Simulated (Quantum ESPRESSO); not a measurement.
## Band-structure run of NiTe2 (part 1 of 2)

NiTe2 (P-3m1, 3 atoms in the cell), computed with Kohn-Sham DFT of a periodic cell, AM05, spin-orbit coupling, PseudoDojo 0.4 FR PBE standard (Quantum ESPRESSO 7.5).

The structure derives from an entry of the Crystallography Open Database.

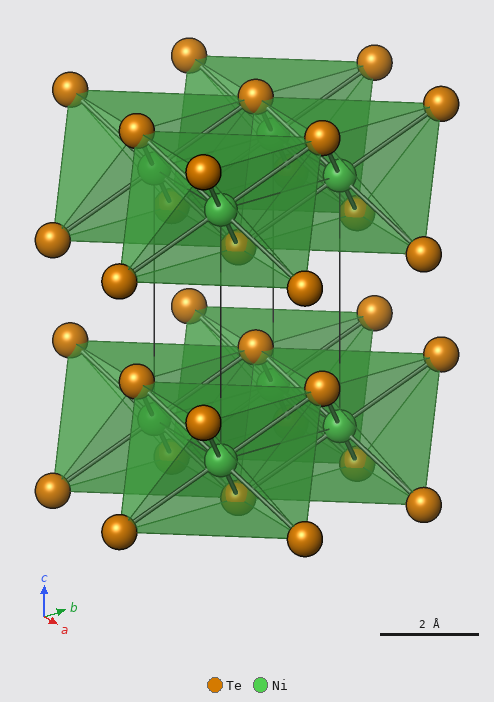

The input geometry (polyhedral view of the cell of the calculation, seen slightly off an axis; polyhedra are completed across the faces of the cell).

**Input file**
```
&CONTROL
  calculation = 'scf'
  prefix = 'pwscf'
  outdir = './tmp'
  pseudo_dir = './pseudo'
  tprnfor = .true.
  tstress = .true.
  disk_io = 'low'
/
&SYSTEM
  ibrav = 0
  nat = 3
  ntyp = 2
  ecutwfc = 98
  nbnd = 74
  input_dft = 'XC-000I-000I-120L-135L-000I-000I'
  occupations = 'smearing'
  smearing = 'fd'
  degauss = 0.00367493
  noncolin = .true.
  lspinorb = .true.
  starting_magnetization(1) = 0
  starting_magnetization(2) = 0.0556
  angle1(2) = 90
  angle2(2) = 0
/
&ELECTRONS
  conv_thr = 6d-10
  electron_maxstep = 120
  mixing_beta = 0.3
/
ATOMIC_SPECIES
Te   127.6000 Te.upf
Ni    58.6934 Ni.upf
CELL_PARAMETERS angstrom
   3.8610000000    0.0000000000    0.0000000000
  -1.9305000000    3.3437240840    0.0000000000
   0.0000000000    0.0000000000    5.2970000000
ATOMIC_POSITIONS angstrom
Te     1.9305000002    1.1145746946    3.9727500000
Te    -0.0000000002    2.2291493894    1.3242500000
Ni     0.0000000000    0.0000000000    0.0000000000
K_POINTS automatic
3 3 2 0 0 0
```

**File pp_density.in**
```
&INPUTPP
  prefix = 'pwscf'
  outdir = './tmp'
  filplot = 'density.dat'
  plot_num = 0
/
&PLOT
  nfile = 1
  filepp(1) = 'density.dat'
  iflag = 3
  output_format = 6
  fileout = 'density.cube'
/
```

**File pp_potential.in**
```
&INPUTPP
  prefix = 'pwscf'
  outdir = './tmp'
  filplot = 'potential.dat'
  plot_num = 11
/
&PLOT
  nfile = 1
  filepp(1) = 'potential.dat'
  iflag = 3
  output_format = 6
  fileout = 'potential.cube'
/
```

**File bands.in**
```
&CONTROL
  calculation = 'bands'
  prefix = 'pwscf'
  outdir = './tmp'
  pseudo_dir = './pseudo'
  disk_io = 'low'
  verbosity = 'high'
/
&SYSTEM
  ibrav = 0
  nat = 3
  ntyp = 2
  ecutwfc = 98
  nbnd = 74
  input_dft = 'XC-000I-000I-120L-135L-000I-000I'
  occupations = 'smearing'
  smearing = 'fd'
  degauss = 0.00367493
  noncolin = .true.
  lspinorb = .true.
  starting_magnetization(1) = 0
  starting_magnetization(2) = 0.0556
  angle1(2) = 90
  angle2(2) = 0
/
&ELECTRONS
  conv_thr = 1d-08
  electron_maxstep = 120
  mixing_beta = 0.3
  diago_full_acc = .true.
/
ATOMIC_SPECIES
Te   127.6000 Te.upf
Ni    58.6934 Ni.upf
CELL_PARAMETERS angstrom
   3.8610000000    0.0000000000    0.0000000000
  -1.9305000000    3.3437240840    0.0000000000
   0.0000000000    0.0000000000    5.2970000000
ATOMIC_POSITIONS angstrom
Te     1.9305000002    1.1145746946    3.9727500000
Te    -0.0000000002    2.2291493894    1.3242500000
Ni     0.0000000000    0.0000000000    0.0000000000
K_POINTS crystal
60
 0.0000000000  0.0000000000  0.0000000000 1
 0.0714285714  0.0000000000  0.0000000000 1
 0.1428571429  0.0000000000  0.0000000000 1
 0.2142857143  0.0000000000  0.0000000000 1
 0.2857142857  0.0000000000  0.0000000000 1
 0.3571428571  0.0000000000  0.0000000000 1
 0.4285714286  0.0000000000  0.0000000000 1
 0.5000000000  0.0000000000  0.0000000000 1
 0.4583333333  0.0833333333  0.0000000000 1
 0.4166666667  0.1666666667  0.0000000000 1
 0.3750000000  0.2500000000  0.0000000000 1
 0.3333333333  0.3333333333  0.0000000000 1
 0.2962962963  0.2962962963  0.0000000000 1
 0.2592592593  0.2592592593  0.0000000000 1
 0.2222222222  0.2222222222  0.0000000000 1
 0.1851851852  0.1851851852  0.0000000000 1
 0.1481481481  0.1481481481  0.0000000000 1
 0.1111111111  0.1111111111  0.0000000000 1
 0.0740740741  0.0740740741  0.0000000000 1
 0.0370370370  0.0370370370  0.0000000000 1
 0.0000000000  0.0000000000  0.0000000000 1
 0.0000000000  0.0000000000  0.1250000000 1
 0.0000000000  0.0000000000  0.2500000000 1
 0.0000000000  0.0000000000  0.3750000000 1
 0.0000000000  0.0000000000  0.5000000000 1
 0.0625000000  0.0000000000  0.5000000000 1
 0.1250000000  0.0000000000  0.5000000000 1
 0.1875000000  0.0000000000  0.5000000000 1
 0.2500000000  0.0000000000  0.5000000000 1
 0.3125000000  0.0000000000  0.5000000000 1
 0.3750000000  0.0000000000  0.5000000000 1
 0.4375000000  0.0000000000  0.5000000000 1
 0.5000000000  0.0000000000  0.5000000000 1
 0.4583333333  0.0833333333  0.5000000000 1
 0.4166666667  0.1666666667  0.5000000000 1
 0.3750000000  0.2500000000  0.5000000000 1
 0.3333333333  0.3333333333  0.5000000000 1
 0.3000000000  0.3000000000  0.5000000000 1
 0.2666666667  0.2666666667  0.5000000000 1
 0.2333333333  0.2333333333  0.5000000000 1
 0.2000000000  0.2000000000  0.5000000000 1
 0.1666666667  0.1666666667  0.5000000000 1
 0.1333333333  0.1333333333  0.5000000000 1
 0.1000000000  0.1000000000  0.5000000000 1
 0.0666666667  0.0666666667  0.5000000000 1
 0.0333333333  0.0333333333  0.5000000000 1
 0.0000000000  0.0000000000  0.5000000000 1
 0.5000000000  0.0000000000  0.5000000000 1
 0.5000000000  0.0000000000  0.4000000000 1
 0.5000000000  0.0000000000  0.3000000000 1
 0.5000000000  0.0000000000  0.2000000000 1
 0.5000000000  0.0000000000  0.1000000000 1
 0.5000000000  0.0000000000  0.0000000000 1
 0.3333333333  0.3333333333  0.0000000000 1
 0.3333333333  0.3333333333  0.0833333333 1
 0.3333333333  0.3333333333  0.1666666667 1
 0.3333333333  0.3333333333  0.2500000000 1
 0.3333333333  0.3333333333  0.3333333333 1
 0.3333333333  0.3333333333  0.4166666667 1
 0.3333333333  0.3333333333  0.5000000000 1
```

Launch command:
```bash
OMP_NUM_THREADS=1 pw.x -in pw.in > pw.out
OMP_NUM_THREADS=1 pp.x -in pp_density.in > pp_density.out
OMP_NUM_THREADS=1 pp.x -in pp_potential.in > pp_potential.out
OMP_NUM_THREADS=1 pw.x -in bands.in > bands.out
```

**The program's output**
```
This program is part of the open-source Quantum ESPRESSO suite
     for quantum simulation of materials; please cite
         "P. Giannozzi et al., J. Phys.:Condens. Matter 21 395502 (2009);
         "P. Giannozzi et al., J. Phys.:Condens. Matter 29 465901 (2017);
         "P. Giannozzi et al., J. Chem. Phys. 152 154105 (2020);
          URL
     in publications or presentations arising from this work. More details at

     IMPORTANT: XC functional enforced from input :
     Exchange-correlation= XC-000I-000I-120L-135L-000I-000I
                           (   0   0 120 135   0   0   0)
     Any further DFT definition will be discarded
     Please, verify this is what you really want

     Fixed quantization axis for GGA:     1.000000    0.000000    0.000000
     Message from routine setup:
     using ibrav=0 with symmetry is DISCOURAGED, use correct ibrav instead

     G-vector sticks info
     --------------------
     sticks:   dense  smooth     PW     G-vecs:    dense   smooth      PW
     Sum        1417    1417    421                60423    60423    9201

     Using Slab Decomposition

     bravais-lattice index     =            0
     lattice parameter (alat)  =       7.2962  a.u.
     unit-cell volume          =     461.4842 (a.u.)^3
     number of atoms/cell      =            3
     number of atomic types    =            2
     number of electrons       =        50.00
     number of Kohn-Sham states=           74
     kinetic-energy cutoff     =      98.0000  Ry
     charge density cutoff     =     392.0000  Ry
     scf convergence threshold =      6.0E-10
     mixing beta               =       0.3000
     number of iterations used =            8  plain     mixing
     Exchange-correlation= XC-000I-000I-120L-135L-000I-000I
                           (   0   0 120 135   0   0   0)
     Noncollinear calculation with spin-orbit

     celldm(1)=   7.296233  celldm(2)=   0.000000  celldm(3)=   0.000000
     celldm(4)=   0.000000  celldm(5)=   0.000000  celldm(6)=   0.000000

     crystal axes: (cart. coord. in units of alat)
               a(1) = (   1.000000   0.000000   0.000000 )
               a(2) = (  -0.500000   0.866025   0.000000 )
               a(3) = (   0.000000   0.000000   1.371924 )

     reciprocal axes: (cart. coord. in units 2 pi/alat)
               b(1) = (  1.000000  0.577350 -0.000000 )
               b(2) = (  0.000000  1.154701  0.000000 )
               b(3) = (  0.000000 -0.000000  0.728903 )

     PseudoPot. # 1 for Te read from file:
     Te.upf
     Pseudo is Norm-conserving + core correction, Zval = 16.0
     Generated using ONCVPSP code by D. R. Hamann
     Using radial grid of 1324 points, 10 beta functions with:
                l(1) =   0
                l(2) =   0
                l(3) =   1
                l(4) =   1
                l(5) =   1
                l(6) =   1
                l(7) =   2
                l(8) =   2
                l(9) =   2
               l(10) =   2

     PseudoPot. # 2 for Ni read from file:
     Ni.upf
     Pseudo is Norm-conserving + core correction, Zval = 18.0
     Generated using ONCVPSP code by D. R. Hamann
     Using radial grid of 1372 points, 10 beta functions with:
                l(1) =   0
                l(2) =   0
                l(3) =   1
                l(4) =   1
                l(5) =   1
                l(6) =   1
                l(7) =   2
                l(8) =   2
                l(9) =   2
               l(10) =   2

     atomic species   valence    mass     pseudopotential
     Te               16.00   127.60000     Te( 1.00)
     Ni               18.00    58.69340     Ni( 1.00)

      4 Sym. Ops., with inversion, found

   Cartesian axes

     site n.     atom                  positions (alat units)
         1        Te     tau(   1) = (   0.5000000   0.2886751   1.0289433  )
         2        Te     tau(   2) = (  -0.0000000   0.5773503   0.3429811  )
         3        Ni     tau(   3) = (   0.0000000   0.0000000   0.0000000  )

     number of k points=     8  Fermi-Dirac smearing, width (Ry)=  0.0037
                       cart. coord. in units 2pi/alat
        k(    1) = (   0.0000000   0.0000000   0.0000000), wk =   0.0555556
        k(    2) = (   0.0000000   0.0000000  -0.3644516), wk =   0.0555556
        k(    3) = (   0.0000000   0.3849002   0.0000000), wk =   0.1111111
        k(    4) = (   0.0000000   0.3849002  -0.3644516), wk =   0.1111111
        k(    5) = (   0.3333333   0.5773503   0.0000000), wk =   0.1111111
        k(    6) = (   0.3333333   0.5773503  -0.3644516), wk =   0.1111111
        k(    7) = (  -0.3333333   0.1924501   0.0000000), wk =   0.2222222
        k(    8) = (  -0.3333333   0.1924501  -0.3644516), wk =   0.2222222

     Dense  grid:    60423 G-vectors     FFT dimensions: (  45,  45,  64)

     WARNING: libxc functional with ID  120 depends
      on external parameters: check the user_guide of
      QE if you need to modify them or to check their
      default values.

     WARNING: libxc functional with ID  135 depends
      on external parameters: check the user_guide of
      QE if you need to modify them or to check their
      default values.
     Generating pointlists ...
     new r_m :   0.2770 (alat units)  2.0211 (a.u.) for type    1
     new r_m :   0.2770 (alat units)  2.0211 (a.u.) for type    2

     Initial potential from superposition of free atoms

     starting charge      49.9993, renormalised to      50.0000

 ==============================================================================
     atom number    1 relative position :    0.5000   0.2887   1.0289
     charge :    12.795849  (integrated on a sphere of radius 0.277)
     magnetization :          0.006633    0.000000    0.000000
     magnetization/charge:    0.000518    0.000000    0.000000
     polar coord.: r, theta, phi [deg] :     0.006633   90.000000    0.000000

 ==============================================================================

 ==============================================================================
     atom number    2 relative position :   -0.0000   0.5774   0.3430
     charge :    12.795849  (integrated on a sphere of radius 0.277)
     magnetization :          0.006633    0.000000    0.000000
     magnetization/charge:    0.000518    0.000000    0.000000
     polar coord.: r, theta, phi [deg] :     0.006633   90.000000    0.000000

 ==============================================================================

 ==============================================================================
     atom number    3 relative position :    0.0000   0.0000   0.0000
     charge :    16.722971  (integrated on a sphere of radius 0.277)
     magnetization :          0.905818    0.000000    0.000000
     magnetization/charge:    0.054166    0.000000    0.000000
     polar coord.: r, theta, phi [deg] :     0.905818   90.000000    0.000000

 ==============================================================================
     Starting wfcs are   56 randomized atomic wfcs +   18 random wfcs

     Self-consistent Calculation

     iteration #  1     ecut=    98.00 Ry     beta= 0.30
     Davidson diagonalization with overlap
     ethr =  1.00E-02,  avg # of iterations =  6.9

     total energy              =    -752.65746500 Ry
     estimated scf accuracy    <       0.85553340 Ry

     total magnetization       =     0.06    -0.00     0.00 Bohr mag/cell
     absolute magnetization    =     0.18 Bohr mag/cell

     iteration #  2     ecut=    98.00 Ry     beta= 0.30
     Davidson diagonalization with overlap
     ethr =  1.71E-03,  avg # of iterations =  2.0

     total energy              =    -752.64514851 Ry
     estimated scf accuracy    <       2.93199544 Ry

     total magnetization       =     0.12    -0.00     0.00 Bohr mag/cell
     absolute magnetization    =     0.42 Bohr mag/cell

     iteration #  3     ecut=    98.00 Ry     beta= 0.30
     Davidson diagonalization with overlap
     ethr =  1.71E-03,  avg # of iterations =  2.0

     total energy              =    -752.92104163 Ry
     estimated scf accuracy    <       0.08039387 Ry

     total magnetization       =     0.03    -0.00    -0.00 Bohr mag/cell
     absolute magnetization    =     0.24 Bohr mag/cell

     iteration #  4     ecut=    98.00 Ry     beta= 0.30
     Davidson diagonalization with overlap
     ethr =  1.61E-04,  avg # of iterations =  2.1

     total energy              =    -752.93415679 Ry
     estimated scf accuracy    <       0.03946984 Ry

     total magnetization       =     0.09    -0.00     0.00 Bohr mag/cell
     absolute magnetization    =     0.22 Bohr mag/cell

     iteration #  5     ecut=    98.00 Ry     beta= 0.30
     Davidson diagonalization with overlap
     ethr =  7.89E-05,  avg # of iterations =  1.4

     total energy              =    -752.93691149 Ry
     estimated scf accuracy    <       0.00163789 Ry

     total magnetization       =     0.01     0.00     0.00 Bohr mag/cell
     absolute magnetization    =     0.14 Bohr mag/cell

     iteration #  6     ecut=    98.00 Ry     beta= 0.30
     Davidson diagonalization with overlap
     c_bands:  1 eigenvalues not converged
     ethr =  3.28E-06,  avg # of iterations =  9.0

     total energy              =    -752.93706847 Ry
     estimated scf accuracy    <       0.00120771 Ry

     total magnetization       =     0.01    -0.00    -0.00 Bohr mag/cell
     absolute magnetization    =     0.11 Bohr mag/cell

     iteration #  7     ecut=    98.00 Ry     beta= 0.30
     Davidson diagonalization with overlap
     ethr =  2.42E-06,  avg # of iterations =  2.4

     total energy              =    -752.93716675 Ry
     estimated scf accuracy    <       0.00020759 Ry

     total magnetization       =    -0.01    -0.00     0.00 Bohr mag/cell
     absolute magnetization    =     0.05 Bohr mag/cell

     iteration #  8     ecut=    98.00 Ry     beta= 0.30
     Davidson diagonalization with overlap
     ethr =  4.15E-07,  avg # of iterations =  2.0

     total energy              =    -752.93720982 Ry
     estimated scf accuracy    <       0.00011968 Ry

     total magnetization       =    -0.01    -0.00     0.00 Bohr mag/cell
     absolute magnetization    =     0.03 Bohr mag/cell
```

The AM05 band structure with spin-orbit coupling behind this (3 atoms in its input) needed 11 min (wall time) on one thread of AMD EPYC 7B13 (Zen 3). The host was shared with other jobs.
